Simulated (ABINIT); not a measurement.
# The band structure of C

Diamond (C) in the cubic space group Fd3̄m, a = 3.567 Å. The plot shows bands computed with PBE in ABINIT (a plane-wave cutoff of 1007 eV). Dots are the computed points. Zero is the top of the valence band.

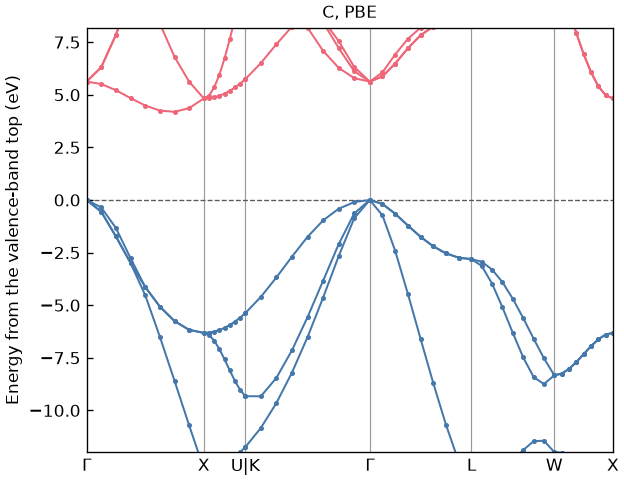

On the lines shown, the highest filled state is at Γ, the lowest empty one between X and Γ (about 25 % of the way from X). The gap between them is 4.19 eV and indirect; the smallest vertical gap is 5.63 eV, at Γ. Gaps from PBE tend to fall short of measured ones, often by a third or more.

Wall times in the study that this comes from, which may hold more runs than are used here (ABINIT, PBE, C, 2 atoms, cutoff 37 Ha), all on 4 MPI ranks of Arm Neoverse V1, shared host:

| run | k-mesh | wall time |
| --- | --- | --- |
| SCF | 10×10×10 | 3.9 s |
| bands | – | 3 s |

Each time is that of one step. Some steps read the files of earlier runs, which need not all be listed here.
